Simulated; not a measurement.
# Geometry relaxation of SnPt$_{3}$ (part 1 of 2)

The run: geometry relaxation of SnPt$_{3}$ (Pm-3m, 4 atoms in the cell). Method and program: DFT, PBEsol, PAW with the program's default frozen-core files, scalar-relativistic, no spin polarisation.

The structure derives from an entry of the Crystallography Open Database. It belongs to a series of runs on one base structure; here: cell and atoms relaxed, PAW files. Figures and captions count atoms from 1; the log counts them from 0 in places.

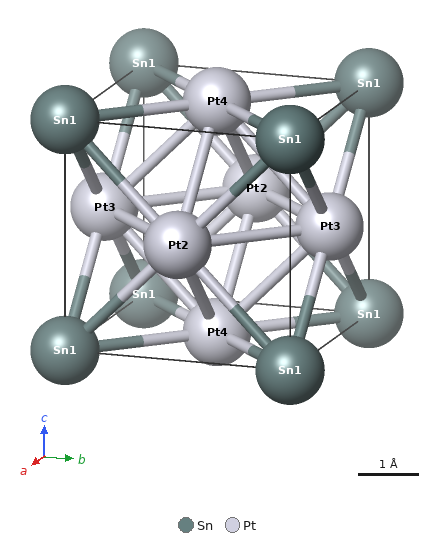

Fig. 1: The structure as given in the input (ball-and-stick view of the cell of the calculation, seen slightly off an axis; atoms are numbered from 1 in the order of the input). Near neighbours in the crystal (not all of them lie inside the picture): Sn has 12 Pt at 2.83 Å; Pt has 8 Pt at 2.83 Å and 4 Sn at 2.83 Å.

### The input
```yaml
crystal:
  lattice:
    - [4.0, 0.0, 0.0]
    - [0.0, 4.0, 0.0]
    - [0.0, 0.0, 4.0]
  atoms:
    - { symbol: Sn, position: [0.0, 0.0, 0.0] }
    - { symbol: Pt, position: [0.0, 0.5, 0.5] }
    - { symbol: Pt, position: [0.5, 0.0, 0.5] }
    - { symbol: Pt, position: [0.5, 0.5, 0.0] }
kpoints:
  mp_grid: { grid: [9, 9, 9] }
scf:
  occupations: { method: fermi_dirac, width: 0.05 }
hamiltonian:
  xc: pbesol
  pseudopotentials: { kind: paw }
output:
  forces: true
  stress: true
  write_density: true
  write_potential: true
  elf: true
  volumetric_format: npy
relax:
  f_tol: 0.005
  max_steps: 50
  cell: {}
```

Hardware: 1 thread of Intel Xeon (Granite Rapids), 32 GiB of memory available, shared host.

Run as:
```bash
dft run input.yaml --threads 1 --pin off --max-ram 3072MiB --backend cpu --events-out ev --progress --plain --runs-dir out
```

### The program's output
```
Engine: dft, x86_64-unknown-linux-gnu
Pseudopotentials: kind: paw
Pseudopotential: Sn, paw, valence charge 14, recommended cutoff 420 eV (normal), Sn.paw
Pseudopotential: Pt, paw, valence charge 18, recommended cutoff 420 eV (normal), Pt.paw
Functional definition: PBEsol
  exchange = pbesol_x
  correlation = pbesol_c
Crystal: 4 atoms, lattice volume = 64.000 Å³
Basis set: ecut = 420 eV, 1237 PW (Γ), exchange–correlation on 54×54×54 points (8 copies of the dense FFT grid, shifted against one another)
Bands: 41, of which v1, the nominal top of the filled ones, is band 34 counted from 1 (33 counted from 0)
Symmetry: 48 space group operations
Space group: Pm-3m (ITA 221), of the structure as read, at distance tolerance 4.0e-5 Å
k-points: 35 of 729
Non-local potential: Sn, projectors of the file, l = 0: 2, l = 1: 2, l = 2: 2, l = 3: 2
Non-local potential: Pt, projectors of the file, l = 0: 3, l = 1: 2, l = 2: 2, l = 3: 1
PAW form: soft (Blöchl's): semilocal exchange-correlation on the pseudo side does not see the compensation charge
PAW frozen core: Sn, regenerated for the run's functional, and the local potential with it (the file was generated under x = pbe(κ = 0.804, μ = 0.2195149727645171), c = pbe(β = 0.06672455060314922))
PAW frozen core: Pt, regenerated for the run's functional, and the local potential with it (the file was generated under x = pbe(κ = 0.804, μ = 0.2195149727645171), c = pbe(β = 0.06672455060314922))
PAW one-centre angular grid: Sn, 590 points (default); XC on 64 Gauss nodes
PAW one-centre angular grid: Pt, 590 points (default); XC on 64 Gauss nodes
Initial density: superposition of atomic densities (neutral atoms: chi_scale 0, normalization atom), corrected by the library's trained network
Initial wavefunctions: pseudopotential atomic-orbital guess
Functional: x = pbesol(κ = 0.804, μ = 0.12345679012345678), c = pbesol(β = 0.046)
SCF iter   1: F=—  HF=-43102.823169 eV  |F-HF|=—  |Δ(HF+E_count)|=         —  Δρ=4.96e-3  dr2=9.88e-3  ethr=1.77e-3  ⟨swp⟩=6.5  Hψ=5502  notcnv=0  defer=3
preconditioner: auto → Kerker (q_TF=auto, 2.756 Å⁻¹)  [metal: Δε(μ)=0.066 eV  Ē_g=12.824 eV  σ=0.050 eV  W_gap=0.29  n_scr=26 (ndim 8)  ℏωp=30.8 eV  f_vac=0.000  D(μ)=1.14/eV (n_scr^D=6)]
SCF iter   2: F=—  HF=-43102.821301 eV  |F-HF|=—  |Δ(HF+E_count)|=   1.87e-3  Δρ=2.62e-3  dr2=2.85e-3  ethr=1.45e-5  ⟨swp⟩=2.3  Hψ=2420  notcnv=0  defer=22
SCF iter   3: F=—  HF=-43102.820643 eV  |F-HF|=—  |Δ(HF+E_count)|=   6.58e-4  Δρ=4.92e-4  dr2=2.43e-4  ethr=4.19e-6  ⟨swp⟩=2.1  Hψ=2046  notcnv=0  defer=22
SCF iter   4: F=—  HF=-43102.820579 eV  |F-HF|=—  |Δ(HF+E_count)|=   6.38e-5  Δρ=1.30e-4  dr2=2.25e-5  ethr=3.57e-7  ⟨swp⟩=2.3  Hψ=1791  notcnv=0  defer=22
SCF iter   5: F=—  HF=-43102.820597 eV  |F-HF|=—  |Δ(HF+E_count)|=   1.77e-5  Δρ=3.56e-5  dr2=1.21e-6  ethr=3.31e-8  ⟨swp⟩=2.1  Hψ=1846  notcnv=0  defer=22
SCF iter   6: F=-43102.820596 eV  HF=-43102.820596 eV  |F-HF|=8.46e-9  |Δ(HF+E_count)|=   3.70e-7  Δρ=6.95e-6  dr2=2.76e-8  ethr=1.47e-10  ⟨swp⟩=6.7  Hψ=9162  notcnv=0
SCF 1 converged in 6 iterations: F = -43102.820596 eV  dr2 = 2.76e-8
  greatest PAW one-centre occupation: 1.000 electrons in one spin orbital (limit 2), on the Pt atom at site 1 (counted from 0), in its partial waves of l = 0
relax step   1: F+E_penalty+E_count = -43102.82059622 eV  Δ(F+E_penalty+E_count) = +0.000e0 eV  max|allowed force component| = 5.080e-29 eV/Å  Δτ_max = 0.0000 Å  P = +1.127 GPa  Ω = 64.000 Å³  (6 SCF iters, dr2 threshold 1.00e-7 eV, accepted)
Crystal: 4 atoms, lattice volume = 65.021 Å³
Basis set: ecut = 420 eV, 1309 PW (Γ), exchange–correlation on 54×54×54 points (8 copies of the dense FFT grid, shifted against one another)
Initial density: handed on by an earlier stage of this run
Initial wavefunctions: those handed on with the density
iter 1 solved again at ethr=1.94e-6 eV; its pass at ethr=3.10e-3 eV (dr2=1.32e-3 eV) is discarded
SCF iter   1: F=—  HF=-43102.815945 eV  |F-HF|=—  |Δ(HF+E_count)|=         —  Δρ=1.35e-3  dr2=1.47e-3  ethr=1.94e-6  ⟨swp⟩=1.8  Hψ=6517  notcnv=0
preconditioner: auto → Kerker (q_TF=auto, 2.749 Å⁻¹)  [metal: Δε(μ)=0.052 eV  Ē_g=12.698 eV  σ=0.050 eV  W_gap=0.24  n_scr=26 (ndim 8)  ℏωp=30.5 eV  f_vac=0.000  D(μ)=1.13/eV (n_scr^D=6)]
SCF iter   2: F=—  HF=-43102.815708 eV  |F-HF|=—  |Δ(HF+E_count)|=   2.36e-4  Δρ=7.48e-4  dr2=4.57e-4  ethr=1.94e-6  ⟨swp⟩=1.0  Hψ=1435  notcnv=0
SCF iter   3: F=—  HF=-43102.815608 eV  |F-HF|=—  |Δ(HF+E_count)|=   1.00e-4  Δρ=1.15e-4  dr2=1.15e-5  ethr=6.71e-7  ⟨swp⟩=2.0  Hψ=1857  notcnv=0
SCF iter   4: F=—  HF=-43102.815620 eV  |F-HF|=—  |Δ(HF+E_count)|=   1.18e-5  Δρ=2.76e-5  dr2=8.79e-7  ethr=1.69e-8  ⟨swp⟩=2.6  Hψ=2407  notcnv=0
iter 5 did not close the SCF: its close was put off for the readings that it lacked (scf_convergence_deferred on its scf_iter line)
SCF iter   5: F=-43102.815620 eV  HF=-43102.815620 eV  |F-HF|=1.12e-7  |Δ(HF+E_count)|=   2.38e-7  Δρ=1.05e-5  dr2=1.42e-7  ethr=1.29e-9  ⟨swp⟩=2.0  Hψ=1746  notcnv=0
SCF iter   6: F=-43102.815620 eV  HF=-43102.815620 eV  |F-HF|=3.15e-9  |Δ(HF+E_count)|=   4.78e-8  Δρ=3.18e-6  dr2=6.17e-9  ethr=2.09e-10  ⟨swp⟩=6.1  Hψ=8173  notcnv=0
SCF 2 converged in 6 iterations: F = -43102.815620 eV  dr2 = 6.17e-9
  greatest PAW one-centre occupation: 1.000 electrons in one spin orbital (limit 2), on the Pt atom at site 3 (counted from 0), in its partial waves of l = 0
relax step   2: F+E_penalty+E_count = -43102.81561987 eV  Δ(F+E_penalty+E_count) = +4.976e-3 eV  max|allowed force component| = 1.459e-29 eV/Å  Δτ_max = 0.0000 Å  P = -2.442 GPa  Ω = 65.021 Å³  energy of the carried Pulay correction = -5.950e-4 eV  (6 SCF iters, dr2 threshold 4.00e-7 eV, rejected (line search))
Crystal: 4 atoms, lattice volume = 64.319 Å³
iter 1 solved again at ethr=1.10e-6 eV; its pass at ethr=3.10e-3 eV (dr2=7.51e-4 eV) is discarded
SCF iter   1: F=—  HF=-43102.821641 eV  |F-HF|=—  |Δ(HF+E_count)|=         —  Δρ=9.28e-4  dr2=6.79e-4  ethr=1.10e-6  ⟨swp⟩=1.5  Hψ=6216  notcnv=0
preconditioner: auto → Kerker (q_TF=auto, 2.754 Å⁻¹)  [metal: Δε(μ)=0.067 eV  Ē_g=12.804 eV  σ=0.050 eV  W_gap=0.30  n_scr=26 (ndim 8)  ℏωp=30.7 eV  f_vac=0.000  D(μ)=1.16/eV (n_scr^D=6)]
SCF iter   2: F=—  HF=-43102.821527 eV  |F-HF|=—  |Δ(HF+E_count)|=   1.14e-4  Δρ=5.13e-4  dr2=2.09e-4  ethr=9.98e-7  ⟨swp⟩=1.0  Hψ=1435  notcnv=0
SCF iter   3: F=—  HF=-43102.821484 eV  |F-HF|=—  |Δ(HF+E_count)|=   4.38e-5  Δρ=7.79e-5  dr2=5.08e-6  ethr=3.08e-7  ⟨swp⟩=2.0  Hψ=1866  notcnv=0
SCF iter   4: F=—  HF=-43102.821498 eV  |F-HF|=—  |Δ(HF+E_count)|=   1.41e-5  Δρ=1.83e-5  dr2=3.86e-7  ethr=7.47e-9  ⟨swp⟩=2.6  Hψ=2413  notcnv=0
SCF iter   5: F=—  HF=-43102.821498 eV  |F-HF|=—  |Δ(HF+E_count)|=   9.98e-8  Δρ=6.56e-6  dr2=5.50e-8  ethr=5.68e-10  ⟨swp⟩=2.6  Hψ=2132  notcnv=0
SCF iter   6: F=—  HF=-43102.821498 eV  |F-HF|=—  |Δ(HF+E_count)|=   1.93e-8  Δρ=2.08e-6  dr2=2.48e-9  ethr=8.09e-11  ⟨swp⟩=2.0  Hψ=2103  notcnv=0
SCF iter   7: F=—  HF=-43102.821498 eV  |F-HF|=—  |Δ(HF+E_count)|=  5.24e-10  Δρ=4.29e-7  dr2=1.07e-10  ethr=3.65e-12  ⟨swp⟩=2.0  Hψ=1999  notcnv=0
SCF iter   8: F=-43102.821498 eV  HF=-43102.821498 eV  |F-HF|=7.28e-12  |Δ(HF+E_count)|=  7.28e-12  Δρ=8.80e-8  dr2=4.65e-12  ethr=1.00e-12  ⟨swp⟩=5.9  Hψ=5971  notcnv=0
SCF 3 converged in 8 iterations: F = -43102.821498 eV  dr2 = 4.65e-12
relax step   3: F+E_penalty+E_count = -43102.82149751 eV  Δ(F+E_penalty+E_count) = -9.013e-4 eV  max|allowed force component| = 2.204e-29 eV/Å  Δτ_max = 0.0000 Å  P = -0.027 GPa  Ω = 64.319 Å³  energy of the carried Pulay correction = -1.868e-4 eV  (8 SCF iters, accepted)
Initial wavefunctions: pseudopotential atomic-orbital guess (no wavefunctions were taken with the density)
iter 1 solved again at ethr=1.73e-8 eV; its pass at ethr=3.10e-3 eV (dr2=1.18e-5 eV) is discarded
SCF iter   1: F=—  HF=-43102.821684 eV  |F-HF|=—  |Δ(HF+E_count)|=         —  Δρ=1.25e-4  dr2=2.22e-7  ethr=1.73e-8  ⟨swp⟩=4.1  Hψ=9521  notcnv=0
preconditioner: auto → Kerker (q_TF=auto, 2.754 Å⁻¹)  [metal: Δε(μ)=0.068 eV  Ē_g=12.803 eV  σ=0.050 eV  W_gap=0.30  n_scr=26 (ndim 8)  ℏωp=30.7 eV  f_vac=0.000  D(μ)=1.14/eV (n_scr^D=6)]
SCF iter   2: F=—  HF=-43102.821716 eV  |F-HF|=—  |Δ(HF+E_count)|=   3.20e-5  Δρ=6.35e-5  dr2=5.69e-8  ethr=3.26e-10  ⟨swp⟩=1.9  Hψ=1727  notcnv=0
SCF iter   3: F=—  HF=-43102.821717 eV  |F-HF|=—  |Δ(HF+E_count)|=   1.15e-6  Δρ=9.34e-7  dr2=1.11e-10  ethr=8.37e-11  ⟨swp⟩=1.0  Hψ=1435  notcnv=0
iter 4 did not close the SCF: its close was put off for the readings that it lacked (scf_convergence_deferred on its scf_iter line)
SCF iter   4: F=-43102.821717 eV  HF=-43102.821717 eV  |F-HF|=1.46e-11  |Δ(HF+E_count)|=  1.89e-10  Δρ=1.68e-7  dr2=1.93e-11  ethr=1.00e-12  ⟨swp⟩=1.3  Hψ=1469  notcnv=0
iter 5 did not close the SCF: its close was put off for the readings that it lacked (scf_convergence_deferred on its scf_iter line)
SCF iter   5: F=-43102.821717 eV  HF=-43102.821717 eV  |F-HF|=7.28e-12  |Δ(HF+E_count)|=  1.46e-11  Δρ=2.89e-8  dr2=6.32e-13  ethr=1.00e-12  ⟨swp⟩=1.0  Hψ=1435  notcnv=0
iter 6 did not close the SCF: its close was put off for the readings that it lacked (scf_convergence_deferred on its scf_iter line)
SCF iter   6: F=-43102.821717 eV  HF=-43102.821717 eV  |F-HF|=7.28e-12  |Δ(HF+E_count)|=  7.28e-12  Δρ=1.21e-8  dr2=6.87e-14  ethr=1.00e-12  ⟨swp⟩=1.0  Hψ=1435  notcnv=0
iter 7 did not close the SCF: its close was put off for the readings that it lacked (scf_convergence_deferred on its scf_iter line)
SCF iter   7: F=-43102.821717 eV  HF=-43102.821717 eV  |F-HF|=0.00e0  |Δ(HF+E_count)|=  7.28e-12  Δρ=2.71e-9  dr2=5.28e-15  ethr=1.00e-12  ⟨swp⟩=1.0  Hψ=1435  notcnv=0
SCF iter   8: F=-43102.821717 eV  HF=-43102.821717 eV  |F-HF|=1.46e-11  |Δ(HF+E_count)|=  2.91e-11  Δρ=6.92e-10  dr2=2.62e-16  ethr=1.00e-12  ⟨swp⟩=2.9  Hψ=4093  notcnv=0
SCF 4 converged in 8 iterations: F = -43102.821717 eV  dr2 = 2.62e-16
relax step   4: F+E_penalty+E_count = -43102.82171737 eV  Δ(F+E_penalty+E_count) = -2.199e-4 eV  max|allowed force component| = 2.124e-29 eV/Å  Δτ_max = 0.0000 Å  P = -0.029 GPa  Ω = 64.319 Å³  stress off target by 2.88e-2 GPa  SCF on the basis re-selected at this cell (its energy is not comparable with the rows above)  (8 SCF iters)
```

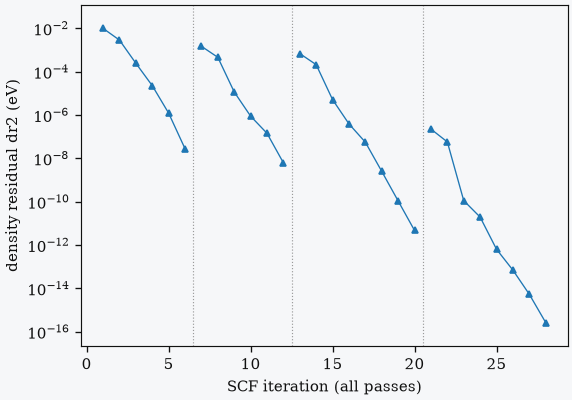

Fig. 2: Convergence of the self-consistent field: density residual dr2 against the SCF iteration. The dotted lines part the SCF passes of the relaxation: geometry steps, rejected trials and re-solves on a re-selected basis. The passes take 6, 6, 8 and 8 iterations.

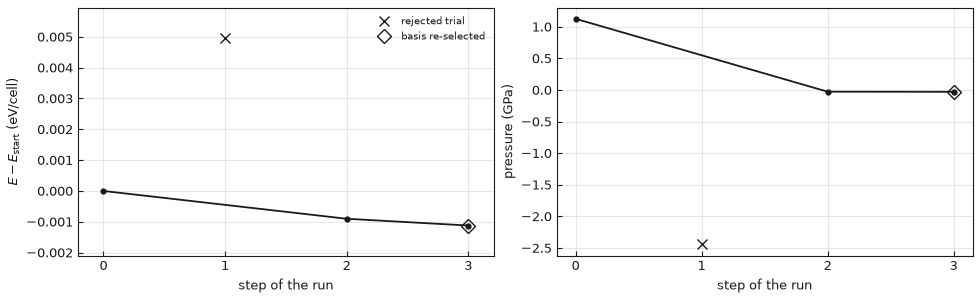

Fig. 3: Progress of the relaxation, step by step (the first geometry is step 0 here and step 1 in the log). The energy falls by 0.9 meV per cell of the calculation in 2 geometry steps. All forces vanish by symmetry, so only the cell relaxes. Pressure: 1.13 GPa at the start and −0.03 GPa at the end. The line search rejected the trial step at point 1 (counted from 0) and went back. The atoms keep their places relative to the cell (all moves are under 0.005 Å). Cell: a = b = c 4.000 → 4.007 Å (+0.2 %). Volume +0.5 %. Among the contacts that change: Sn1–Pt2 2.828 → 2.833 Å, Pt2–Pt3 2.828 → 2.833 Å. The space group stays Pm-3m (No. 221). A last SCF at the same geometry on a re-selected plane-wave basis shifts the energy by −0.2 meV per cell of the calculation. (Atoms are counted from 1 in the order of the input.)
